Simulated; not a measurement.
# Surface and inner atoms of Pb: density of states

A free-standing slab of Pb with (100) faces, 6 atomic layers thick. A PBEsol calculation by the program (a plane-wave cutoff of 420 eV and 16 × 16 × 1 k-points). Curves are smoothed (Gaussian, σ = 0.15 eV).

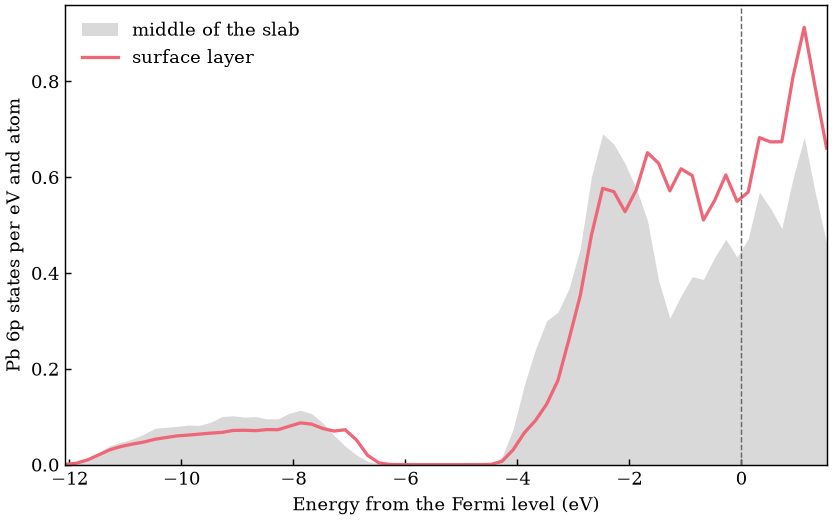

In the range drawn the filled Pb 6p states of a surface atom lie at −2.65 eV on average, those of an atom in the middle of the slab at −3.18 eV. At the Fermi level the surface atom has 0.56 Pb 6p states per eV, the inner one 0.45.

Spin–orbit coupling is left out. It splits the 6p states of Pb by over 1 eV, so the real states there look different. So thin a slab has no true bulk in its middle.

Measured cost: 14 s on 4 threads of Intel Xeon Platinum 8488C (Sapphire Rapids), shared host (SCF, states at listed k-points, fields at the nuclei and DOS, PBEsol, Pb, 6 atoms, k-mesh 16×16×1, cutoff 420 eV).
